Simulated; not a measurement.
# One crystal, many levels of theory: HfS3 (layers cut from the bulk crystal), part 2 of 2

Which level of theory is worth its cost for the gap of HfS3 (layers cut from the bulk crystal)?

Density functionals, hybrids and G0W0, plane waves, PAW. Known limits of the many-body steps: not at the basis limit; coarse mesh for a sheet; no spin-orbit coupling.

So far. Step 4 (HSE06 on the 2×4×1 mesh): The gap stands +1.00 eV against PBEsol. Step 5 (PBE0 on the 2×4×1 mesh): The gap stands +1.70 eV against PBEsol.

In doubt: masses and optical values from hybrid runs of this build are listed as unsure (step 7), which bears on the screening that GW takes from such a start.

### Step 6. G0W0@PBEsol, 4×4×1 mesh, 421 empty bands, screening to 45 eV, PAW set soft_1 files

Now the one-shot GW correction: screening in the RPA, then the self-energy of the levels asked for. This step takes PAW set soft_1 files.

This step: G0W0 on PBEsol, plane waves, PAW; PAW set soft_1.

File input.yaml:

```yaml
crystal:
  lattice:
    - [4.9917651798, 0.0, 0.0]
    - [0.0, 3.5386691292, 0.0]
    - [0.0, 0.0, 34.8]
  atoms:
    - { symbol: S, position: [0.4648247669, 0.75, 0.4163416915] }
    - { symbol: S, position: [0.8839803999, 0.75, 0.4163493427] }
    - { symbol: Hf, position: [0.6743789987, 0.25, 0.4605706274] }
    - { symbol: S, position: [0.1743810998, 0.25, 0.4861492344] }
    - { symbol: S, position: [0.6743778502, 0.75, 0.5138507656] }
    - { symbol: Hf, position: [0.1743799513, 0.75, 0.5394293726] }
    - { symbol: S, position: [0.9647785501, 0.25, 0.5836506573] }
    - { symbol: S, position: [0.3839341831, 0.25, 0.5836583085] }
  periodic: [true, true, false]
kpoints:
  mp_grid: { grid: [4, 4, 1] }
hamiltonian:
  xc: pbesol
  pseudopotentials: { kind: paw, paw: { folder: soft_1 }, xc_functional: pbe }
scf:
  occupations: { method: fixed }
  convergence: { dr2_threshold: 1.0e-10 }
gw:
  n_empty_bands: 421
  ecut_chi: 45.0
  qp_bands: [v2, c2]
  qp_kpoints: band_edges
  screening: { model: contour_deformation }
```

On the command line:

```console
$ dft run input.yaml --threads 4 --pin off --max-ram 17510MiB --backend cpu --events-out ev --progress --plain --runs-dir out
```

Numbers of over 12 decimals in the logs are rounded to 6 here.

The program printed:

```text
[...]
Crystal: 8 atoms, lattice volume = 614.714 Å³
Basis set: ecut = 420 eV, 12035 PW (Γ)
Bands: 53, of which v1, the nominal top of the filled ones, is band 44 counted from 1 (43 counted from 0)
Symmetry: 4 space group operations
[...]
k-points: 9 of 16
[...]
6    43     -6.0731   -18.6522     2.2174   -16.1935  0.7458    -6.3161    -6.3144  root
[...]
7    43     -6.8299   -17.9429     2.2675   -15.3849  0.7358    -7.1230    -7.1204  root
     7    44     -6.8298   -17.9428     2.2674   -15.3849  0.7358    -7.1228    -7.1202  root
     7    45     -4.5373   -10.3645    -3.3990   -14.7674  0.7499    -3.4929    -3.5335  root
     7    46     -4.5373   -10.3645    -3.3990   -14.7674  0.7499    -3.4929    -3.5335  root
[key lines of the parts left out:]
SCF converged after 12 iterations
Free energy (F): -36516.851588 eV
Fermi energy:    -5.815950 eV
```

The job ended after 2.1 min (4 threads of Intel Xeon 6975P-C (Granite Rapids), shared host; peak memory 4 GiB).

This step gave:

- bands summed: 465
- plane waves in the screening matrix: 409
- G0W0 gap on the mesh: 1.949 eV
- k of the valence top: 0.25, 0, 0
- k of the conduction bottom: 0, 0, 0
- starting gap on the mesh: 0.8720 eV
- least direct G0W0 gap on the computed points: 2.003 eV

The gap on the mesh goes from 0.87 eV to 1.95 eV, a correction of +1.08 eV. The program marks an edge row as in doubt. Between the two edge states, bare exchange in place of the xc potential would open the gap by 7.05 eV, and correlation takes back 5.97 eV.

### Step 7. G0W0@HSE06, 4×4×1 mesh, 195 empty bands, screening to 27 eV, PAW set soft_1 files

The same correction from a different start measures what one shot leaves open. Bands and cutoff are not those of the step before, so part of the change comes from them.

This step: G0W0 on HSE06, plane waves, PAW; PAW set soft_1.

Changes to input.yaml since step 6:

```diff
@@ -18,10 +18,9 @@
 hamiltonian:
-  xc: pbesol
-  pseudopotentials: { kind: paw, paw: { folder: soft_1 }, xc_functional: pbe }
+  xc: hse06
+  pseudopotentials: { kind: paw, paw: { folder: soft_1 } }
 scf:
   occupations: { method: fixed }
-  convergence: { dr2_threshold: 1.0e-10 }
 gw:
-  n_empty_bands: 421
-  ecut_chi: 45.0
+  n_empty_bands: 195
+  ecut_chi: 27.0
   qp_bands: [v2, c2]
```

The program printed:

```text
[...]
Crystal: 8 atoms, lattice volume = 614.714 Å³
Basis set: ecut = 420 eV, 12035 PW (Γ)
Bands: 53, of which v1, the nominal top of the filled ones, is band 44 counted from 1 (43 counted from 0)
Symmetry: 4 space group operations
[...]
k-points: 9 of 16
[...]
SCF iter   8: F=-36866.053864 eV  HF=-36866.053889 eV  |F-HF|=2.48e-5  |Δ(HF+E_count)|=   5.22e-5  Δρ=5.52e-5  dr2=2.95e-5  ethr=2.13e-7  ⟨swp⟩=3.1  Hψ=1278  notcnv=0
[...]
3    45     -4.2467    -9.3563    -3.4074   -13.7138  0.8114    -3.2829    -3.2967  root
     3    46     -3.6944    -9.7650    -3.5438   -14.2870  0.8069    -2.7005    -2.7162  root
     6    43     -6.7568   -18.6945     2.2631   -16.7044  0.8000    -6.4848    -6.4839  root
     6    44     -6.7566   -18.6945     2.2630   -16.7044  0.8000    -6.4847    -6.4837  root
     6    45     -4.2432   -10.0403    -2.9188   -14.0493  0.8055    -3.1343    -3.1530  root
     6    46     -4.2429   -10.0405    -2.9187   -14.0495  0.8055    -3.1339    -3.1527  root
[key lines of the parts left out:]
Free energy (F): -36870.391279 eV
Fermi energy:    -6.480315 eV
```

Wall time 9.9 min (4 threads); peak memory 13 GiB.

Numbers from this step:

```yaml
bands_summed: 239
plane_waves_in_the_screening_matrix: 207
g0w0_gap_on_the_mesh: 2.476 eV
k_of_the_valence_top: 0.25, 0, 0
k_of_the_conduction_bottom: 0, 0, 0
starting_gap_on_the_mesh: 1.875 eV
least_direct_g0w0_gap_on_the_computed_points: 2.521 eV
```

Against the run with 4×4×1 mesh, 421 empty bands, screening to 45 eV, PAW set soft_1 files on PBEsol, the gap moves by +0.53 eV, while the start moved by +1.00 eV.

### Step 8. The ladder

Times are wall times on 4 threads of Intel Xeon 6975P-C (Granite Rapids), shared host, good to a factor of about two. G0W0 rows are gaps on the mesh, lowered by the amount that the mesh misses the start's edges, a rough step that assumes the same correction there, and left as they are where G0W0 moved an edge. Each GW time includes its own self-consistent start, and the row with a band path holds that path's cost.

| level | mesh | empty bands, cutoff | gap (eV) | least direct gap (eV) | time |
| --- | --- | --- | --- | --- | --- |
| PBEsol | 4×6×1 | - | 0.85 | 0.94 | 9.7 s |
| PBEsol+SOC | 6×8×1 | - | 0.86 | 0.93 | 2.5 min |
| HSE06 | 2×4×1 | - | 1.85 | 1.97 | 2.8 min |
| PBE0 | 2×4×1 | - | 2.56 | 2.69 | 2.4 min |
| G0W0@PBEsol | 4×4×1 | 421, 45 eV | 1.93 | - | 2.1 min |
| G0W0@HSE06 | 4×4×1 | 195, 27 eV | 2.45 | - | 9.9 min |

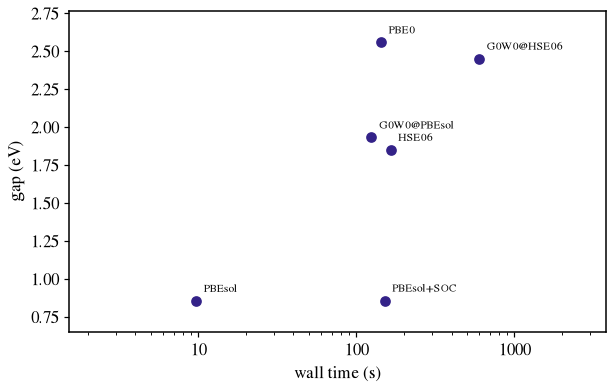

Gap against wall time for each level.

### Step 9. Summary of results

```yaml
pbesol: 0.85 eV
pbesol_soc: 0.86 eV
hse06: 1.85 eV
pbe0: 2.56 eV
g0w0_pbesol: 1.93 eV (465 bands)
g0w0_hse06: 2.45 eV (239 bands)
how_g0w0_is_read: gap on the mesh, lowered by the amount that the mesh misses the start's edges, a rough step that assumes the same correction there
known_limits: not at the basis limit; coarse mesh for a sheet; no spin-orbit coupling
```

The lowest rung within 0.25 eV of G0W0@PBEsol is HSE06 (1.85 eV), though that yardstick moves with the start of G0W0. Of the functionals, HSE06 lies nearest G0W0@PBEsol (−0.08 eV). The G0W0 values span 0.52 eV over their starting points, which themselves span 1.00 eV; the highest and lowest are at different counts of bands, so the spread is not like for like. PBE0 lies 0.71 eV above HSE06, from the long-range exchange that HSE06 screens away. Spin-orbit coupling changes the gap by about a hundredth of an eV at most, on unlike meshes. The G0W0 rows differ in bands and cutoff, so their differences hold a basis part of either sign. Bands and cutoff are finite, so the gap is not at the basis limit. The miss can reach some tenths of an eV and take either sign; the mesh is an error of its own. Mesh or cutoff lie under what a gap needs, so these runs test behaviour and cost; their gaps are not to be quoted. The mesh in the plane is coarse for a sheet; gap and any exciton binding can still move on denser ones. The program marks a band-edge row as in doubt, so the gap is less sure than its digits.

[Paths, hosts, dates, memory and timing lines, banners, echoed tables and standing remarks are left out of the program output.]

[Logs are printed without paths, hosts, clocks, repeated set-up lines and the standing remarks that a program may print on its own settings, such as how far it seeks lower states.]

[Runs of the session that timed out or met a known fault of the program may be left out.]

[Cells called generated may have been cut or substituted from an entry of the Crystallography Open Database or the Materials Project.]

[Hosts, paths, dates, database ids (printed as entryN), source tags and the programs' standing remarks are cut or masked in the printed files.]
